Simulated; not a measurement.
**SiGeS (triplet): correlated methods under varied settings**

Aim: run SiGeS (triplet) at one geometry under a spread of methods and options, and see what each costs and gives.

The runs use an electronic-structure code, Gaussian basis; the settings change from run to run.

26 further runs of the same task are left out: 2 for a known fault of the program, 12 that didn't finish, 12 set aside as unsound or not needed.

## 1. The geometry

The geometry is a PBE0/def2-TZVP stationary point (not a proven minimum). No spin-orbit coupling is included. The filled d shell of Ge may be among the frozen orbitals whatever the setting's name suggests; the logs give the count.

3 atoms, charge 0, spin multiplicity 3.

Atoms are counted from 1 here; the program's logs count them from 0.

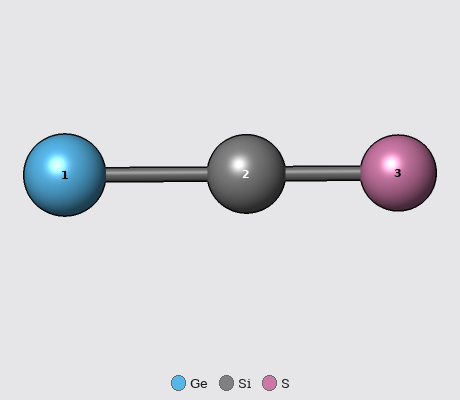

The structure; germanium blue, silicon grey, sulfur pink; atoms are numbered from 1 in the order of the file.

## 2. BCCD on UHF/STO-3G

in.yaml reads:

```yaml
crystal:
  periodic: [false, false, false]
  atoms:
    - {symbol: Ge, position_ang: [0.000000, 0.000000, 2.186933]}
    - {symbol: Si, position_ang: [0.000000, 0.000000, -0.125967]}
    - {symbol: S, position_ang: [0.000000, 0.000000, -2.060967]}
basis:
  gaussian: {orbitals: STO-3G, point_charges: [{charge: 1.00, position_ang: [3.416, 0.636, -0.904]}]}
magnetization: {spin_polarized: true, initial_magnetization: 2}
hamiltonian: {pseudopotentials: {relativity: none}}
correlation: {method: bccd, electrons: outside_noble_gas, diis_vectors: 2}
scf: {lower_state_search: light}
```

On the command line:

```
dft run in.yaml --threads 1 --pin off --events-out ev --progress --plain --max-ram 2393MiB
```

What it wrote:

```text
Functional definition: HF
  name "HF"
  cite "Fock, Z. Phys. 61, 126 (1930) doi:10.1007/BF01340294"
  parent pbe
  exchange = exact_x
  correlation = 0
361 factors; integrals over basis functions are off by at most 1.4e-5 eV
mean field evaluation 1: about -74295.3652 eV, gradient 1.6e1 eV
mean field evaluation 2: about -74295.3802 eV, gradient 1.6e1 eV
mean field evaluation 4: about -74298.1011 eV, gradient 1.5e0 eV
mean field evaluation 8: about -74298.2030 eV, gradient 2.3e-1 eV
mean field evaluation 16: about -74298.2134 eV, gradient 2.3e-6 eV
mean field evaluation 32: about -74298.1986 eV, gradient 4.3e-3 eV
mean field evaluation 64: about -74298.1988 eV, gradient 1.7e-1 eV
mean field evaluation 96: about -74296.4366 eV, gradient 4.3e-2 eV
mean field evaluation 128: about -74295.9383 eV, gradient 1.8e-2 eV
mean field evaluation 160: about -74296.2038 eV, gradient 2.6e-1 eV
mean field evaluation 192: about -74296.1816 eV, gradient 2.4e-1 eV
mean field evaluation 224: about -74295.9179 eV, gradient 2.0e-1 eV
mean field -74298.21344900 eV, -2730.4089831130 hartree, gradient 2.3e-6 eV, S^2 2.096752; 11 other end points of the search recorded, 0 dependent functions left out
determinant -74298.21344900 eV, -2730.4089831130 hartree, with singles and doubles -74301.55693190 eV, -2730.5318538431 hartree
determinant -74296.43680149 eV, -2730.3436925212 hartree, with singles and doubles -74298.89795112 eV, -2730.4341381017 hartree
determinant -74296.30959975 eV, -2730.3390179436 hartree, with singles and doubles -74298.91888178 eV, -2730.4349072895 hartree
determinant -74295.93810748 eV, -2730.3253658542 hartree, with singles and doubles -74298.57231497 eV, -2730.4221711939 hartree
24 core orbitals not correlated, not the lowest: weight in the atoms' cores, before any rotation towards them, 0.915 or more for the frozen orbitals, at most 0.073 for the correlated occupied ones
reference -74298.21344900 eV, -2730.4089831130 hartree; 8, 6 occupied and 4, 6 virtual orbitals, 361 factors
second order -2.93907975 eV of doubles, -0.00000000 eV of singles
cycle   1  -3.28900262 eV  change    5.4e-2 eV  update   4.3e-2
cycle   2  -3.27688209 eV  change    1.2e-2 eV  update   1.3e-2
cycle   3  -3.28329713 eV  change   -6.4e-3 eV  update   5.2e-3
cycle   4  -3.27629545 eV  change    7.0e-3 eV  update   3.3e-3
cycle   5  -3.27866460 eV  change   -2.4e-3 eV  update   2.0e-3
cycle   6  -3.27840553 eV  change    2.6e-4 eV  update   8.9e-4
cycle   7  -3.27816318 eV  change    2.4e-4 eV  update   4.7e-4
cycle   8  -3.27834346 eV  change   -1.8e-4 eV  update   2.8e-4
cycle   9  -3.27818478 eV  change    1.6e-4 eV  update   1.8e-4
cycle  10  -3.27824830 eV  change   -6.4e-5 eV  update   1.2e-4
cycle  11  -3.27814877 eV  change    1.0e-4 eV  update   8.3e-5
cycle  12  -3.27816491 eV  change   -1.6e-5 eV  update   4.8e-5
cycle  13  -3.27815484 eV  change    1.0e-5 eV  update   3.1e-5
cycle  14  -3.27817586 eV  change   -2.1e-5 eV  update   2.2e-5
cycle  15  -3.27816546 eV  change    1.0e-5 eV  update   1.4e-5
WARN: the results are in doubt because among natural orbitals full CI differs from the method by -0.349 eV
Total energy: -74301.49161446 eV, -2730.5294534716 hartree
In doubt: among natural orbitals full CI differs from the method by -0.349 eV
```

Wall time 8.5 s (1 thread of Arm Neoverse N1, shared host).

From the report: ⟨S²⟩ of the determinant 2.097 (pure triplet: 2.00); correlation -3.2782 eV; largest double amplitude 0.09. Mind the lines of doubt at the end of the log.

## 3. CCSD/6-31G

in.yaml reads:

```yaml
crystal:
  periodic: [false, false, false]
  atoms:
    - {symbol: Ge, position_ang: [0.000000, 0.000000, 2.186933]}
    - {symbol: Si, position_ang: [0.000000, 0.000000, -0.125967]}
    - {symbol: S, position_ang: [0.000000, 0.000000, -2.060967]}
basis:
  gaussian: {orbitals: 6-31G}
magnetization: {spin_polarized: false, initial_magnetization: 2}
hamiltonian: {xc: {name: r2SCAN}, pseudopotentials: {relativity: none}}
correlation: {method: ccsd, electrons: outside_noble_gas}
accuracy: high
```

The command is unchanged.

What it wrote:

```text
Functional definition: r2SCAN
  name "r2SCAN"
  cite "Furness, Kaplan, Ning, Perdew & Sun, J. Phys. Chem. Lett. 11, 8208 (2020) doi:10.1021/acs.jpclett.0c02405"
  cite "Furness, Kaplan, Ning, Perdew & Sun, J. Phys. Chem. Lett. 11, 9248 (2020) doi:10.1021/acs.jpclett.0c03077"
  parent r2scan
  parameter k0 = 0.174
  parameter k1 = 0.065
  parameter a1 = 4.9479
  exchange = r2scan_x(k0 = k0, k1 = k1, a1 = a1)
  correlation = r2scan_c
924 factors; integrals over basis functions are off by at most 4.7e-9 eV
mean field evaluation 1: about -75215.0355 eV, gradient 1.9e1 eV
mean field evaluation 2: about -75215.0366 eV, gradient 1.9e1 eV
mean field evaluation 4: about -75215.9244 eV, gradient 8.5e0 eV
mean field evaluation 8: about -75216.5573 eV, gradient 2.0e-1 eV
mean field evaluation 16: about -75216.5569 eV, gradient 3.3e-6 eV
mean field evaluation 32: about -75202.4648 eV, gradient 2.3e1 eV
mean field -75216.55688401 eV, -2764.1574818738 hartree, gradient 1.3e-8 eV, S^2 2.000000; 0 other end points of the search recorded, 0 dependent functions left out
mean field evaluation 64: about -75140.7703 eV, gradient 1.6e0 eV
24 core orbitals not correlated: weight in the atoms' cores, before any rotation towards them, 0.998 or more for the frozen orbitals, at most 0.000 for the correlated occupied ones
reference -75140.19546134 eV, -2761.3512513505 hartree; 8, 6 occupied and 23, 25 virtual orbitals, 924 factors
second order -4.25055429 eV of doubles, -0.40322191 eV of singles
cycle   1  -4.29029451 eV  change    3.3e-1 eV  update   1.6e-1
cycle   2  -4.57144444 eV  change   -2.8e-1 eV  update   6.7e-2
cycle   3  -4.62832561 eV  change   -5.7e-2 eV  update   1.7e-2
cycle   4  -4.63647611 eV  change   -8.2e-3 eV  update   6.0e-3
cycle   5  -4.63674170 eV  change   -2.7e-4 eV  update   3.0e-3
cycle   6  -4.63566293 eV  change    1.1e-3 eV  update   1.2e-3
cycle   7  -4.63540130 eV  change    2.6e-4 eV  update   5.3e-4
cycle   8  -4.63557400 eV  change   -1.7e-4 eV  update   2.4e-4
cycle   9  -4.63554573 eV  change    2.8e-5 eV  update   9.9e-5
cycle  10  -4.63554312 eV  change    2.6e-6 eV  update   4.3e-5
cycle  11  -4.63555109 eV  change   -8.0e-6 eV  update   1.8e-5
cycle  12  -4.63554301 eV  change    8.1e-6 eV  update   7.2e-6
cycle  13  -4.63554475 eV  change   -1.7e-6 eV  update   2.6e-6
cycle  14  -4.63554529 eV  change   -5.3e-7 eV  update   7.5e-7
cycle  15  -4.63554492 eV  change    3.7e-7 eV  update   3.2e-7
cycle  16  -4.63554502 eV  change   -1.0e-7 eV  update   1.5e-7
cycle  17  -4.63554498 eV  change    4.4e-8 eV  update   8.0e-8
cycle  18  -4.63554496 eV  change    2.2e-8 eV  update   4.5e-8
cycle  19  -4.63554473 eV  change    2.3e-7 eV  update   1.0e-7
cycle  20  -4.63554476 eV  change   -2.7e-8 eV  update   3.9e-8
cycle  21  -4.63554474 eV  change    1.7e-8 eV  update   1.6e-8
cycle  22  -4.63554474 eV  change    3.0e-9 eV  update   7.6e-9
cycle  23  -4.63554474 eV  change   -1.4e-9 eV  update   3.1e-9
cycle  24  -4.63554474 eV  change   7.1e-10 eV  update   1.4e-9
Total energy: -75144.83100608 eV, -2761.5216044775 hartree
```

Wall time 35 s (1 thread of Arm Neoverse N1, shared host); peak memory 0.35 GiB.

From the report: correlation -4.6355 eV; T1 0.024; largest double amplitude 0.07. The orbitals are Kohn-Sham ones, so correlation energy and T1 don't compare with those on Hartree-Fock orbitals.

## 4. CASSCF(14,9)/STO-3G

in.yaml reads:

```yaml
crystal:
  periodic: [false, false, false]
  atoms:
    - {symbol: Ge, position_ang: [0.000000, 0.000000, 2.186933]}
    - {symbol: Si, position_ang: [0.000000, 0.000000, -0.125967]}
    - {symbol: S, position_ang: [0.000000, 0.000000, -2.060967]}
basis:
  gaussian: {orbitals: STO-3G}
magnetization: {spin_polarized: false, initial_magnetization: 2}
correlation: {active_space: {window: {electrons: 14, orbitals: 9}, states: [{multiplicity: 3, weights: [0.5, 0.5, 0.5]}]}}
```

Same command.

What it wrote:

```text
Functional definition: HF
  name "HF"
  cite "Fock, Z. Phys. 61, 126 (1930) doi:10.1007/BF01340294"
  parent pbe
  exchange = exact_x
  correlation = 0
522 factors; integrals over basis functions are off by at most 3.5e-8 eV
mean field evaluation 1: about -74295.3810 eV, gradient 2.4e1 eV
mean field evaluation 2: about -74295.3923 eV, gradient 2.4e1 eV
mean field evaluation 4: about -74298.2644 eV, gradient 2.2e0 eV
mean field evaluation 8: about -74298.3597 eV, gradient 5.5e-4 eV
mean field evaluation 16: about -74295.8175 eV, gradient 4.7e0 eV
mean field evaluation 32: about -74298.3410 eV, gradient 8.4e-1 eV
mean field -74298.35892454 eV, -2730.4143292404 hartree, gradient 4.7e-6 eV, S^2 2.000000; 2 other end points of the search recorded, 0 dependent functions left out
reference -74298.35892454 eV, -2730.4143292404 hartree; 32, 30 occupied and 4, 6 virtual orbitals, 522 factors
state -74298.88288681 eV, -2730.4335844986 hartree
state -74296.96222215 eV, -2730.3630013742 hartree
state -74296.44526853 eV, -2730.3440036790 hartree
1 active orbitals were swapped for others, from the solution at -74297.42861288 eV, -2730.3801409173 hartree to that at -74297.43012583 eV, -2730.3801965173 hartree; typed "places" are swapped only where nearly empty or full, and so, without "given_window_search", are "orbital_numbers", "shells" and a window whose orbitals a file names under [Active]
Total energy: -74297.43012583 eV, -2730.3801965173 hartree
```

It took 26 s on 1 thread of Arm Neoverse N1, shared host.

From the report: 1,296 determinants; active occupations (of the averaged states) 2.00, 2.00, 2.00, 2.00, 1.93, 1.59, 1.23, 0.74, 0.51.

## 5. CCSD(T) on ROHF/cc-pVDZ

in.yaml reads:

```yaml
crystal:
  periodic: [false, false, false]
  atoms:
    - {symbol: Ge, position_ang: [0.000000, 0.000000, 2.186933]}
    - {symbol: Si, position_ang: [0.000000, 0.000000, -0.125967]}
    - {symbol: S, position_ang: [0.000000, 0.000000, -2.060967]}
basis:
  gaussian: {orbitals: cc-pVDZ}
magnetization: {spin_polarized: false, initial_magnetization: 2}
correlation: {method: ccsd_t, electrons: outside_noble_gas}
scf: {lower_state_search: full}
output: {forces: true}
```

Same command.

What it wrote:

```text
Functional definition: HF
  name "HF"
  cite "Fock, Z. Phys. 61, 126 (1930) doi:10.1007/BF01340294"
  parent pbe
  exchange = exact_x
  correlation = 0
706 factors; integrals over basis functions are off by at most 7.8e-4 eV
mean field evaluation 1: about -75150.3596 eV, gradient 1.7e1 eV
mean field evaluation 2: about -75150.3658 eV, gradient 1.7e1 eV
mean field evaluation 4: about -75152.0196 eV, gradient 2.4e0 eV
mean field evaluation 8: about -75152.0697 eV, gradient 1.4e-1 eV
mean field evaluation 16: about -75152.0604 eV, gradient 4.0e-1 eV
mean field evaluation 32: about -75150.7526 eV, gradient 1.3e1 eV
mean field evaluation 64: about -75075.0863 eV, gradient 1.6e2 eV
mean field evaluation 96: about -75152.0131 eV, gradient 1.6e0 eV
mean field evaluation 128: about -75152.0425 eV, gradient 8.2e-1 eV
mean field evaluation 160: about -75149.0384 eV, gradient 4.5e-1 eV
mean field evaluation 192: about -75148.2604 eV, gradient 1.4e-3 eV
mean field evaluation 224: about -75145.8246 eV, gradient 2.4e-3 eV
mean field evaluation 256: about -75149.0558 eV, gradient 6.0e-1 eV
mean field evaluation 288: about -75149.0413 eV, gradient 2.3e-1 eV
mean field evaluation 320: about -75149.1135 eV, gradient 2.4e-2 eV
mean field evaluation 352: about -75148.5272 eV, gradient 7.3e-4 eV
mean field evaluation 384: about -75148.2604 eV, gradient 7.3e-5 eV
mean field evaluation 416: about -75149.0808 eV, gradient 1.3e-2 eV
mean field evaluation 448: about -75148.1723 eV, gradient 2.9e-1 eV
mean field evaluation 480: about -75149.0681 eV, gradient 4.1e-1 eV
mean field evaluation 512: about -75148.2019 eV, gradient 5.0e0 eV
mean field -75152.06988375 eV, -2761.7876283253 hartree, gradient 4.1e-6 eV, S^2 2.000000; 11 other end points of the search recorded, 0 dependent functions left out
mean field evaluation 544: about -75152.1830 eV, gradient 1.1e-4 eV
determinant -75152.06988375 eV, -2761.7876283253 hartree, with singles and doubles -75160.13546878 eV, -2762.0840331082 hartree
determinant -75149.11351248 eV, -2761.6789836850 hartree, with singles and doubles -75157.17564709 eV, -2761.9752616671 hartree
determinant -75149.08083985 eV, -2761.6777829880 hartree, with singles and doubles -75157.42974112 eV, -2761.9845994507 hartree
determinant -75149.04552700 eV, -2761.6764852645 hartree, with singles and doubles -75157.12334156 eV, -2761.9733394743 hartree
24 core orbitals not correlated: weight in the atoms' cores, before any rotation towards them, 1.000 or more for the frozen orbitals, at most 0.000 for the correlated occupied ones
reference -75152.06988375 eV, -2761.7876283253 hartree; 8, 6 occupied and 31, 33 virtual orbitals, 706 factors
second order -7.20297241 eV of doubles, -0.05338081 eV of singles
cycle   1  -8.06612226 eV  change   -5.4e-4 eV  update   2.5e-3
cycle   2  -8.06684153 eV  change   -7.2e-4 eV  update   1.9e-3
cycle   3  -8.06681687 eV  change    2.5e-5 eV  update   9.4e-4
cycle   4  -8.06715693 eV  change   -3.4e-4 eV  update   3.1e-4
cycle   5  -8.06751868 eV  change   -3.6e-4 eV  update   8.3e-5
cycle   6  -8.06760971 eV  change   -9.1e-5 eV  update   3.2e-5
cycle   7  -8.06761084 eV  change   -1.1e-6 eV  update   1.0e-5
cycle   8  -8.06759958 eV  change    1.1e-5 eV  update   4.6e-6
cycle   9  -8.06759842 eV  change    1.2e-6 eV  update   1.9e-6
cycle  10  -8.06759916 eV  change   -7.4e-7 eV  update   8.2e-7
perturbative correction -0.41898752 eV, -0.0153975073 hartree
the calculation of the forces begins
Total energy: -75160.55647043 eV, -2762.0995046334 hartree
Atom 0 at     0.000000     0.000000     2.186933 Å, force     0.000000    -0.000000     0.629118 eV/Å
Atom 1 at     0.000000     0.000000    -0.125967 Å, force     0.000000     0.000000     0.576644 eV/Å
Atom 2 at     0.000000     0.000000    -2.060967 Å, force    -0.000000    -0.000000    -1.205762 eV/Å
Dipole moment:     0.000000     0.000000     0.226382 e Å
```

Run time: 35 s. Hardware: 1 thread of Arm Neoverse N1, shared host.

From the report: correlation -8.4866 eV; T1 0.030; largest double amplitude 0.06.

## 6. CASSCF(2,10)/cc-pVDZ

Edit in.yaml of step 5 so:

```diff
@@ -9,4 +9,3 @@
 magnetization: {spin_polarized: false, initial_magnetization: 2}
-correlation: {method: ccsd_t, electrons: outside_noble_gas}
-scf: {lower_state_search: full}
-output: {forces: true}
+hamiltonian: {pseudopotentials: {relativity: scalar}}
+correlation: {active_space: {window: {electrons: 2, orbitals: 10}, states: [{multiplicity: 3, weights: [0.5, 1, 1, 1]}], root: 1}}
```

Launched as before.

What it wrote:

```text
Functional definition: HF
  name "HF"
  cite "Fock, Z. Phys. 61, 126 (1930) doi:10.1007/BF01340294"
  parent pbe
  exchange = exact_x
  correlation = 0
1204 factors; integrals over basis functions are off by at most 1.6e-7 eV
mean field evaluation 1: about -75657.0408 eV, gradient 1.7e1 eV
mean field evaluation 2: about -75657.0476 eV, gradient 1.7e1 eV
mean field evaluation 4: about -75658.7136 eV, gradient 2.4e0 eV
mean field evaluation 8: about -75658.7630 eV, gradient 1.5e-1 eV
mean field evaluation 16: about -75655.7233 eV, gradient 3.2e-1 eV
mean field evaluation 32: about -75655.7287 eV, gradient 2.0e-6 eV
mean field evaluation 64: about -75658.7608 eV, gradient 2.5e-1 eV
mean field -75658.76327132 eV, -2780.4082668695 hartree, gradient 4.5e-6 eV, S^2 2.000000; 6 other end points of the search recorded, 0 dependent functions left out
reference -75658.76327132 eV, -2780.4082668695 hartree; 32, 30 occupied and 31, 33 virtual orbitals, 1204 factors
state -75658.81158765 eV, -2780.4100424617 hartree
state -75655.83359561 eV, -2780.3006032727 hartree
state -75655.83359561 eV, -2780.3006032727 hartree
state -75655.71401341 eV, -2780.2962087082 hartree
the orbitals are reached from a further start. From the first start the search ends at -75656.22205582 eV, -2780.3148789224 hartree
Total energy: -75655.83359561 eV, -2780.3006032727 hartree
Relativity: scalar
```

Run time: 2.4 min. Hardware: 1 thread of Arm Neoverse N1, shared host; peak memory 0.31 GiB.

From the report: 100 determinants; active occupations (of the averaged states) 0.57, 0.57, 0.43, 0.43, 0.00, 0.00, 0.00, 0.00, 0.00, 0.00.

## 7. All runs side by side

Where basis and cores are those of an earlier UCCSDT(Q)/cc-pVDZ run (-75160.6490 eV), and the state is the same kind, the miss against it is given. † marks a result that the program doubts.

| level | correlated | functions | energy (eV) | from UCCSDT(Q) (meV) | time |
| --- | --- | --- | --- | --- | --- |
| BCCD on UHF/STO-3G (beside a point charge) † | outside noble gas | 36 | -74301.4916 |  | 8.5 s |
| CCSD/6-31G (on r2SCAN orbitals) | outside noble gas | 55 | -75144.8310 |  | 35 s |
| CASSCF(14,9)/STO-3G (mean of several states) |  | 36 | -74297.4301 |  | 26 s |
| CCSD(T) on ROHF/cc-pVDZ | outside noble gas | 63 | -75160.5565 | 92.5 | 35 s |
| CASSCF(2,10)/cc-pVDZ (excited root 1 of an average, relativity set) |  | 63 | -75655.8336 |  | 2.4 min |

## 8. Results

```
quantity                                                                         value
    runs                                                                             5
quickest                           BCCD on UHF/STO-3G (beside a point charge) †, 8.5 s
 slowest  CASSCF(2,10)/cc-pVDZ (excited root 1 of an average, relativity set), 2.4 min
```

**Reading.** Total energies in different bases, with other cores or another treatment of relativity can't be set against each other. CASSCF(2,10)/cc-pVDZ (excited root 1 of an average, relativity set) took 17 times as long as BCCD on UHF/STO-3G (beside a point charge) †; the jobs differ in more than the method.
